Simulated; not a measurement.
# Geometry relaxation of CH₁₀OSi₂

The run: geometry relaxation of CH₁₀OSi₂. Method and program: RKS PBE0-D4/def2-TZVP.

The geometry is a transition state displaced along its imaginary mode. The reaction was set up to form Si1–Si8 and H2–H7 and to break Si1–H2 and H7–Si8 (atoms counted from 1 in the order of the input); sticks are drawn by distance alone. Figures and captions count atoms from 1; the log counts them from 0 in places.

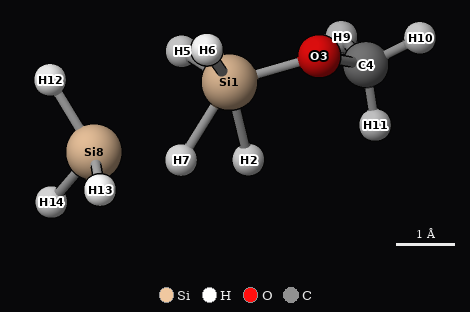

Fig. 1: The input geometry (ball-and-stick view, seen at a tilt; atoms are numbered from 1 in the order of the input). Bond lengths as drawn: C–H 1.08 to 1.10 Å, C–O 1.39 Å, H–Si 1.48 to 1.62 Å and O–Si 1.63 Å.

**Input**
```yaml
crystal:
  periodic: [false, false, false]
  atoms:
    - {symbol: Si, position_ang: [-0.183652, -0.342422, 0.233347]}
    - {symbol: H, position_ang: [0.217671, 1.133582, -0.161772]}
    - {symbol: O, position_ang: [-1.481273, 0.194725, 1.065731]}
    - {symbol: C, position_ang: [-2.345481, 1.185677, 0.602505]}
    - {symbol: H, position_ang: [-0.509636, -0.726675, -1.235618]}
    - {symbol: H, position_ang: [0.223948, -1.503112, 1.103177]}
    - {symbol: H, position_ang: [1.151073, 0.308542, -0.420022]}
    - {symbol: Si, position_ang: [2.344701, -0.950911, -0.590910]}
    - {symbol: H, position_ang: [-2.767326, 0.943534, -0.385201]}
    - {symbol: H, position_ang: [-3.147505, 1.255639, 1.324613]}
    - {symbol: H, position_ang: [-1.835494, 2.149827, 0.523756]}
    - {symbol: H, position_ang: [2.061030, -2.386450, -0.876870]}
    - {symbol: H, position_ang: [3.260304, -0.921077, 0.578918]}
    - {symbol: H, position_ang: [3.011638, -0.340879, -1.761854]}
basis:
  gaussian: {orbitals: def2-TZVP}
hamiltonian: {xc: pbe0, dispersion: d4}
relax: {f_tol: 0.005, max_steps: 200}
```

Hardware: 8 threads of Intel Xeon, 31 GiB of memory available, shared host.

Command:
```bash
dft run in.yaml --threads 8 --pin off --events-out ev --progress --plain --max-ram 19148MiB
```

**Log**
```
Functional definition: PBE0
  name "PBE0"
  cite "Adamo & Barone, J. Chem. Phys. 110, 6158 (1999) doi:10.1063/1.478522"
  cite "Perdew, Burke & Ernzerhof, Phys. Rev. Lett. 77, 3865 (1996) doi:10.1103/PhysRevLett.77.3865"
  parent pbe
  parameter a = 0.25
  parameter kappa = 0.804
  parameter beta = 0.06672455060314922
  exchange = (1 - a)*pbe_x(kappa = kappa, mu = beta*pi^2/3) + a*exact_x
  correlation = pbe_c(beta = beta)
1307 factors; their error is unknown
mean field evaluation 1: about -18986.2602 eV, gradient 5.1e1 eV
mean field evaluation 2: about -18976.3749 eV, gradient 8.8e1 eV
mean field evaluation 4: about -18991.3690 eV, gradient 4.3e0 eV
mean field evaluation 8: about -18991.4062 eV, gradient 2.9e-2 eV
mean field evaluation 16: about -18991.4706 eV, gradient 2.2e-5 eV
mean field -18991.47062574 eV, -697.9236726149 hartree, gradient 2.2e-5 eV, S^2 0.000000; 0 other end points of the search recorded, 0 dependent functions left out
the calculation of the forces begins
reference -18991.47066496 eV, -697.9236740560 hartree; 26, 26 occupied and 170, 170 virtual orbitals, 1307 factors
relax step   1: F+E_penalty+E_count = -18991.69772118 eV  Δ(F+E_penalty+E_count) = +0.000e0 eV  max|allowed force component| = 2.094e0 eV/Å  Δτ_max = 0.0000 Å  (27 SCF iters, accepted)
these checks for a lower state are left out or cut short: starts, cluster_reference, orbital_swaps, neighbouring_geometries, increment
1307 factors; their error is unknown
mean field -18992.25608372 eV, -697.9525376632 hartree, gradient 7.2e-6 eV, S^2 0.000000; 0 other end points of the search recorded, 0 dependent functions left out
[... from here on the field's lines of each further geometry are left out, up to the last ...]
relax step   2: F+E_penalty+E_count = -18992.48025411 eV  Δ(F+E_penalty+E_count) = -7.825e-1 eV  max|allowed force component| = 1.699e0 eV/Å  Δτ_max = 0.1948 Å  (29 SCF iters, accepted)
relax step   3: F+E_penalty+E_count = -18993.00139031 eV  Δ(F+E_penalty+E_count) = -5.211e-1 eV  max|allowed force component| = 9.422e-1 eV/Å  Δτ_max = 0.1949 Å  (29 SCF iters, accepted)
relax step   4: F+E_penalty+E_count = -18993.42028014 eV  Δ(F+E_penalty+E_count) = -4.189e-1 eV  max|allowed force component| = 5.747e-1 eV/Å  Δτ_max = 0.1987 Å  (28 SCF iters, accepted)
relax step   5: F+E_penalty+E_count = -18993.63467556 eV  Δ(F+E_penalty+E_count) = -2.144e-1 eV  max|allowed force component| = 4.873e-1 eV/Å  Δτ_max = 0.1949 Å  (28 SCF iters, accepted)
relax step   6: F+E_penalty+E_count = -18993.75063173 eV  Δ(F+E_penalty+E_count) = -1.160e-1 eV  max|allowed force component| = 2.242e-1 eV/Å  Δτ_max = 0.1997 Å  (29 SCF iters, accepted)
relax step   7: F+E_penalty+E_count = -18993.81031867 eV  Δ(F+E_penalty+E_count) = -5.969e-2 eV  max|allowed force component| = 8.753e-2 eV/Å  Δτ_max = 0.1999 Å  (28 SCF iters, accepted)
relax step   8: F+E_penalty+E_count = -18993.82095511 eV  Δ(F+E_penalty+E_count) = -1.064e-2 eV  max|allowed force component| = 2.085e-1 eV/Å  Δτ_max = 0.2000 Å  (28 SCF iters, accepted)
relax step   9: F+E_penalty+E_count = -18993.83002523 eV  Δ(F+E_penalty+E_count) = -9.070e-3 eV  max|allowed force component| = 1.122e-1 eV/Å  Δτ_max = 0.1950 Å  (29 SCF iters, accepted)
relax step  10: F+E_penalty+E_count = -18993.83343263 eV  Δ(F+E_penalty+E_count) = -3.407e-3 eV  max|allowed force component| = 3.525e-2 eV/Å  Δτ_max = 0.0328 Å  (30 SCF iters, accepted)
relax step  11: F+E_penalty+E_count = -18993.83530907 eV  Δ(F+E_penalty+E_count) = -1.876e-3 eV  max|allowed force component| = 3.893e-2 eV/Å  Δτ_max = 0.1302 Å  (28 SCF iters, accepted)
relax step  12: F+E_penalty+E_count = -18993.83517927 eV  Δ(F+E_penalty+E_count) = +1.298e-4 eV  max|allowed force component| = 1.193e-1 eV/Å  Δτ_max = 0.1914 Å  (28 SCF iters, rejected (line search))
relax step  13: F+E_penalty+E_count = -18993.83739815 eV  Δ(F+E_penalty+E_count) = -2.089e-3 eV  max|allowed force component| = 3.174e-2 eV/Å  Δτ_max = 0.0925 Å  (29 SCF iters, accepted)
relax step  14: F+E_penalty+E_count = -18993.83771324 eV  Δ(F+E_penalty+E_count) = -3.151e-4 eV  max|allowed force component| = 5.502e-2 eV/Å  Δτ_max = 0.0892 Å  (29 SCF iters, accepted)
relax step  15: F+E_penalty+E_count = -18993.83811899 eV  Δ(F+E_penalty+E_count) = -4.058e-4 eV  max|allowed force component| = 2.994e-2 eV/Å  Δτ_max = 0.0163 Å  (31 SCF iters, accepted)
relax step  16: F+E_penalty+E_count = -18993.83838943 eV  Δ(F+E_penalty+E_count) = -2.704e-4 eV  max|allowed force component| = 6.310e-3 eV/Å  Δτ_max = 0.0221 Å  (30 SCF iters, accepted)
relax step  17: F+E_penalty+E_count = -18993.83853605 eV  Δ(F+E_penalty+E_count) = -1.466e-4 eV  max|allowed force component| = 8.482e-3 eV/Å  Δτ_max = 0.0369 Å  (29 SCF iters, accepted)
relax step  18: F+E_penalty+E_count = -18993.83859828 eV  Δ(F+E_penalty+E_count) = -6.223e-5 eV  max|allowed force component| = 8.721e-3 eV/Å  Δτ_max = 0.0373 Å  (29 SCF iters, accepted)
relax step  19: F+E_penalty+E_count = -18993.83861334 eV  Δ(F+E_penalty+E_count) = -1.505e-5 eV  max|allowed force component| = 2.099e-3 eV/Å  Δτ_max = 0.0060 Å  (22 SCF iters, accepted)
relax step  20: F+E_penalty+E_count = -18993.83862018 eV  Δ(F+E_penalty+E_count) = -6.837e-6 eV  max|allowed force component| = 2.243e-3 eV/Å  Δτ_max = 0.0052 Å  (22 SCF iters, accepted)
the calculation of the forces begins
reference -18993.64215137 eV, -698.0034747098 hartree; 26, 26 occupied and 170, 170 virtual orbitals, 1307 factors
relax step  21: F+E_penalty+E_count = -18993.83862463 eV  Δ(F+E_penalty+E_count) = -4.450e-6 eV  max|allowed force component| = 3.347e-3 eV/Å  Δτ_max = 0.0060 Å  (22 SCF iters, accepted)
1307 factors; their error is unknown
mean field evaluation 160: about -18993.5547 eV, gradient 3.4e0 eV
```

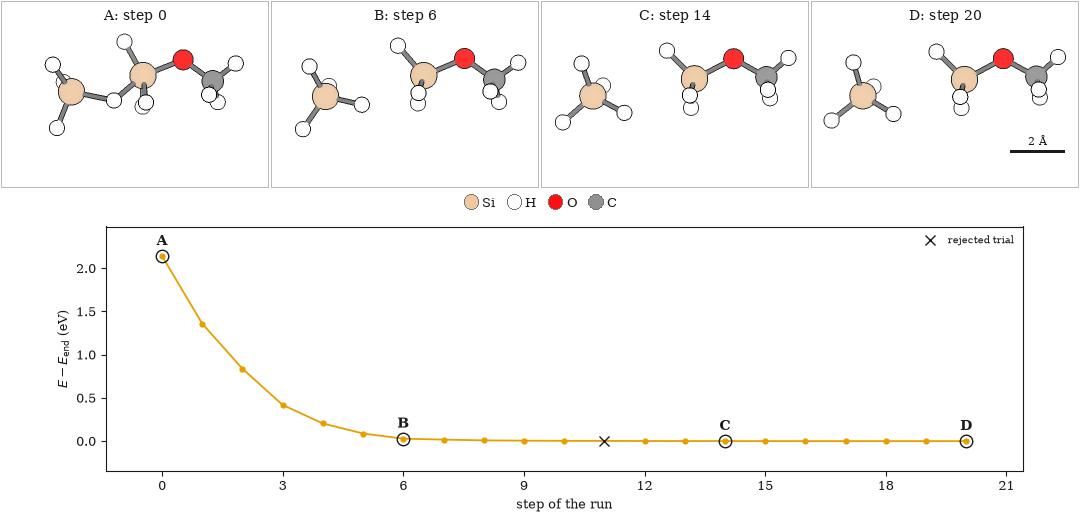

Fig. 2: Frames of the relaxation (ball-and-stick view, seen at a tilt) above the curves, on which the letters mark them (the first geometry is step 0 here and step 1 in the log).

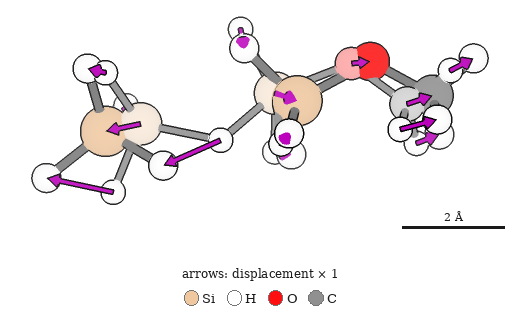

Fig. 3: Start (faint) and end (solid) with the displacements as pink arrows, at true length (ball-and-stick view, seen at a tilt). The two geometries are laid on each other by the best rigid fit. Over 20 geometry steps the energy falls by 2.141 eV. The largest force component goes from 2.1 to 0.0033 eV/Å. The line search rejected the trial step at point 11 (counted from 0) and went back. H14 moves most after the best rigid fit: 1.41 Å. Largest moves by element: H 1.41 Å, Si 0.72 Å, C 0.57 Å, O 0.38 Å. Distances before and after: Si1–H7 1.622 → 2.945 Å, H7–Si8 1.744 → 1.487 Å, Si1–H2 1.580 → 1.490 Å, Si1–H5 1.553 → 1.490 Å. Bonds break: Si1–H7 (1.62 → 2.94 Å). Among the angles that change: H2–Si1–H6 142.7° → 110.4°, H2–Si1–O3 91.3° → 110.8°, H7–Si8–H12 125.7° → 109.4°. (Atoms are counted from 1 in the order of the input.)

```
mean field -18993.64210931 eV, -698.0034731640 hartree, gradient 2.7e-5 eV, S^2 0.000000; 1 other end points of the search recorded, 0 dependent functions left out
the calculation of the forces begins
reference -18993.64215137 eV, -698.0034747098 hartree; 26, 26 occupied and 170, 170 virtual orbitals, 1307 factors
Total energy: -18993.83866669 eV, -698.0106965146 hartree
Atom 0 at    -0.427983     0.189519     0.307757 Å, force    -0.001703     0.001422    -0.000382 eV/Å
Atom 1 at     0.252250     1.514668     0.285720 Å, force     0.000592     0.000361     0.000460 eV/Å
Atom 2 at    -1.848308     0.275207     1.127755 Å, force     0.000986    -0.000393     0.000301 eV/Å
Atom 3 at    -2.897180     1.128755     0.735371 Å, force     0.001195    -0.000121     0.001503 eV/Å
Atom 4 at    -0.653225    -0.240372    -1.100778 Å, force    -0.000021    -0.000790     0.000153 eV/Å
Atom 5 at     0.403114    -0.806326     1.023928 Å, force     0.000095    -0.000117    -0.000032 eV/Å
Atom 6 at     2.189946     0.036814    -1.032201 Å, force    -0.001025    -0.000517     0.000050 eV/Å
Atom 7 at     2.948300    -1.230373    -0.857274 Å, force    -0.000959     0.003347    -0.001176 eV/Å
Atom 8 at    -3.260922     0.883005    -0.269367 Å, force    -0.000845     0.000398    -0.000715 eV/Å
Atom 9 at    -3.720851     1.005952     1.440497 Å, force    -0.000184    -0.000261    -0.000877 eV/Å
Atom 10 at    -2.585695     2.180048     0.745779 Å, force    -0.000139    -0.000232    -0.000366 eV/Å
Atom 11 at     2.046167    -2.382706    -1.102255 Å, force    -0.000159    -0.000779    -0.000181 eV/Å
Atom 12 at     3.484404    -1.295757     0.524694 Å, force     0.000948    -0.001093     0.002151 eV/Å
Atom 13 at     4.069982    -1.258434    -1.829827 Å, force     0.001217    -0.001225    -0.000890 eV/Å
Dipole moment:    -0.107233     0.145381    -0.120165 e Å
```

**Trajectory as extended XYZ (Å, eV, eV/Å), 8 of the 21 frames kept, from step=1 to step=21**
```
14
Properties=species:S:1:pos:R:3:forces:R:3 step=1 energy=-18991.69772
Si   -0.1837   -0.3424    0.2333   -1.4070   0.6407  -1.5042
H     0.2177    1.1336   -0.1618   -0.2560   0.0339   0.4488
O    -1.4813    0.1947    1.0657   -0.3428  -0.8364   0.5824
C    -2.3455    1.1857    0.6025   -0.0455   0.0292  -0.2553
H    -0.5096   -0.7267   -1.2356    0.0851  -0.1412   1.0003
H     0.2239   -1.5031    1.1032    0.2650   0.6186  -0.1389
H     1.1511    0.3085   -0.4200    2.0941  -1.2571  -0.0933
Si    2.3447   -0.9509   -0.5909   -0.1017   0.3236  -0.1850
H    -2.7673    0.9435   -0.3852    0.0376  -0.0007   0.1419
H    -3.1475    1.2556    1.3246   -0.3411   0.2099   0.1080
H    -1.8355    2.1498    0.5238    0.0180   0.1111   0.0048
H     2.0610   -2.3864   -0.8769   -0.1837   0.1656  -0.0086
H     3.2603   -0.9211    0.5789   -0.0425   0.1245   0.0565
H     3.0116   -0.3409   -1.7619    0.2206  -0.0217  -0.1574
14
Properties=species:S:1:pos:R:3:forces:R:3 step=4 energy=-18993.42028
Si   -0.3625   -0.1875    0.1966   -0.4495   0.0413   0.5747
H     0.1409    1.2110    0.0301    0.1890  -0.1658   0.0530
O    -1.7456    0.0908    1.0611   -0.1004  -0.1272  -0.2292
C    -2.5067    1.1945    0.6377   -0.0415   0.0905  -0.0581
H    -0.5809   -0.7941   -1.1497   -0.0727   0.0901   0.0306
H     0.3220   -1.1940    1.0574    0.1101   0.2504  -0.0575
H     1.5456   -0.0118   -0.4587   -0.0402   0.1402  -0.2285
Si    2.5948   -1.0071   -0.6932    0.2769  -0.0078   0.0044
H    -2.9045    1.0245   -0.3700   -0.1694   0.0780   0.0185
H    -3.3333    1.3365    1.3346   -0.0360   0.0441  -0.0296
H    -1.8977    2.1146    0.6020   -0.1393  -0.1302   0.0821
H     2.0344   -2.3603   -0.9207    0.0435   0.0385  -0.0309
H     3.3953   -0.9476    0.5547    0.1891  -0.1380  -0.1173
H     3.2981   -0.4695   -1.8820    0.2403  -0.2041  -0.0122
14
Properties=species:S:1:pos:R:3:forces:R:3 step=7 energy=-18993.81032
Si   -0.4826   -0.0353    0.3575    0.0304  -0.0144   0.0208
H     0.2261    1.2735    0.2873   -0.0231   0.0014   0.0221
O    -1.9448    0.1752    1.0837    0.0222   0.0810  -0.0875
C    -2.7891    1.2235    0.6548   -0.0055  -0.0525   0.0517
H    -0.6296   -0.5601   -1.0288   -0.0456   0.0191   0.0037
H     0.2867   -1.0067    1.1731   -0.0624   0.0181   0.0231
H     1.8586   -0.0543   -0.7277    0.0779  -0.0250  -0.0324
Si    2.8855   -1.1258   -0.8327   -0.0232   0.0388  -0.0250
H    -3.1782    1.0393   -0.3538   -0.0025  -0.0152   0.0118
H    -3.6329    1.2903    1.3448    0.0304   0.0022  -0.0186
H    -2.2600    2.1851    0.6510   -0.0397  -0.0128   0.0152
H     2.2153   -2.4329   -1.0413    0.0079  -0.0012  -0.0024
H     3.6793   -1.1568    0.4197    0.0191  -0.0098   0.0030
H     3.7658   -0.8150   -1.9878    0.0140  -0.0295   0.0145
14
Properties=species:S:1:pos:R:3:forces:R:3 step=10 energy=-18993.83343
Si   -0.5402    0.0814    0.3823    0.0018  -0.0029  -0.0034
H     0.2108    1.3677    0.3730    0.0092   0.0030  -0.0063
O    -1.9899    0.2713    1.1307   -0.0332   0.0353  -0.0185
C    -2.9362    1.2225    0.6986   -0.0013  -0.0228   0.0279
H    -0.7220   -0.3630   -1.0284    0.0094   0.0050   0.0000
H     0.1974   -0.9468    1.1525    0.0061   0.0008  -0.0051
H     2.1715   -0.0378   -0.8872   -0.0016   0.0052  -0.0005
Si    3.0774   -1.2159   -0.8960    0.0008  -0.0128   0.0055
H    -3.3216    0.9824   -0.2994    0.0138  -0.0084   0.0023
H    -3.7717    1.2174    1.4010    0.0090  -0.0014  -0.0068
H    -2.5110    2.2332    0.6738    0.0035  -0.0081   0.0024
H     2.2754   -2.4532   -1.0644   -0.0025   0.0007   0.0021
H     3.8239   -1.2729    0.3856   -0.0081   0.0016   0.0031
H     4.0363   -1.0864   -2.0222   -0.0069   0.0049  -0.0028
14
Properties=species:S:1:pos:R:3:forces:R:3 step=12 energy=-18993.83518 accepted=F
Si   -0.4379    0.1226    0.3257    0.0150   0.0301  -0.0279
H     0.2773    1.4301    0.3199   -0.0114  -0.0076   0.0019
O    -1.8706    0.2493    1.1171   -0.0420   0.0135   0.0205
C    -2.8792    1.1482    0.7167    0.0190   0.0211   0.0101
H    -0.6453   -0.3005   -1.0880   -0.0040   0.0052   0.0050
H     0.3552   -0.8971    1.0521   -0.0035   0.0065   0.0035
H     2.1626    0.0777   -1.0250    0.0627  -0.1077   0.0268
Si    2.9374   -1.1885   -0.8573    0.0567   0.0548  -0.0409
H    -3.2471    0.9138   -0.2892   -0.0037   0.0058   0.0030
H    -3.7131    1.0659    1.4177    0.0411  -0.0041  -0.0211
H    -2.5203    2.1861    0.7238   -0.0183  -0.0529   0.0033
H     2.0278   -2.3492   -1.0393    0.0336   0.0260  -0.0150
H     3.5296   -1.2317    0.5081   -0.0259   0.0149  -0.0874
H     4.0237   -1.2266   -1.8825   -0.1193  -0.0056   0.1182
14
Properties=species:S:1:pos:R:3:forces:R:3 step=15 energy=-18993.83812
Si   -0.4394    0.1585    0.3192   -0.0150   0.0011   0.0095
H     0.2560    1.4761    0.3205   -0.0017  -0.0023  -0.0010
O    -1.8733    0.2574    1.1153   -0.0025   0.0180  -0.0095
C    -2.8949    1.1438    0.7211    0.0117   0.0058   0.0171
H    -0.6444   -0.2586   -1.0963   -0.0011   0.0018   0.0016
H     0.3667   -0.8537    1.0418   -0.0030   0.0048  -0.0024
H     2.1566    0.0318   -0.9945    0.0188  -0.0288   0.0032
Si    2.9543   -1.2178   -0.8568    0.0112   0.0229  -0.0112
H    -3.2635    0.9088   -0.2844   -0.0016   0.0028   0.0002
H    -3.7242    1.0467    1.4248    0.0216   0.0001  -0.0157
H    -2.5509    2.1860    0.7318   -0.0103  -0.0299   0.0009
H     2.0688   -2.3928   -1.0526    0.0062   0.0064  -0.0018
H     3.5621   -1.2662    0.4973   -0.0083   0.0005  -0.0194
H     4.0260   -1.2202   -1.8875   -0.0261  -0.0031   0.0284
14
Properties=species:S:1:pos:R:3:forces:R:3 step=18 energy=-18993.83860
Si   -0.4260    0.1962    0.3061   -0.0001  -0.0013  -0.0002
H     0.2504    1.5235    0.2932    0.0002  -0.0019   0.0000
O    -1.8473    0.2721    1.1254   -0.0017   0.0041  -0.0010
C    -2.8984    1.1245    0.7361   -0.0016  -0.0019  -0.0020
H    -0.6492   -0.2253   -1.1053    0.0010  -0.0008   0.0008
H     0.4072   -0.8019    1.0169   -0.0004   0.0013  -0.0011
H     2.1952    0.0373   -1.0393    0.0008   0.0001   0.0005
Si    2.9476   -1.2324   -0.8567    0.0060  -0.0087   0.0030
H    -3.2635    0.8798   -0.2684    0.0022  -0.0004   0.0008
H    -3.7208    0.9990    1.4421   -0.0003  -0.0001   0.0017
H    -2.5890    2.1764    0.7476    0.0008   0.0006   0.0012
H     2.0401   -2.3823   -1.0949    0.0007   0.0038   0.0005
H     3.4840   -1.2934    0.5259   -0.0040   0.0022  -0.0058
H     4.0696   -1.2735   -1.8288   -0.0035   0.0031   0.0016
14
Properties=species:S:1:pos:R:3:forces:R:3 step=21 energy=-18993.83863
Si   -0.4280    0.1895    0.3078   -0.0017   0.0014  -0.0004
H     0.2522    1.5147    0.2857    0.0006   0.0004   0.0005
O    -1.8483    0.2752    1.1278    0.0010  -0.0004   0.0003
C    -2.8972    1.1288    0.7354    0.0012  -0.0001   0.0015
H    -0.6532   -0.2404   -1.1008    0.0000  -0.0008   0.0002
H     0.4031   -0.8063    1.0239    0.0001  -0.0001   0.0000
H     2.1899    0.0368   -1.0322   -0.0010  -0.0005   0.0001
Si    2.9483   -1.2304   -0.8573   -0.0010   0.0033  -0.0012
H    -3.2609    0.8830   -0.2694   -0.0008   0.0004  -0.0007
H    -3.7209    1.0060    1.4405   -0.0002  -0.0003  -0.0009
H    -2.5857    2.1800    0.7458   -0.0001  -0.0002  -0.0004
H     2.0462   -2.3827   -1.1023   -0.0002  -0.0008  -0.0002
H     3.4844   -1.2958    0.5247    0.0009  -0.0011   0.0022
H     4.0700   -1.2584   -1.8298    0.0012  -0.0012  -0.0009
```

**Results in brief**

- outcome: converged
- total energy: −18993.8387 eV
- mean-field energy: −18993.6422 eV
- dispersion energy: −0.1965 eV
- SCF solution under orbital rotations: stable
- largest force (length of the vector) at the end: 0.004 eV/Å
- dipole moment: 1.04 D
- wall time: 27 s (CPU time 2.9 min)
- peak memory: 0.52 GiB
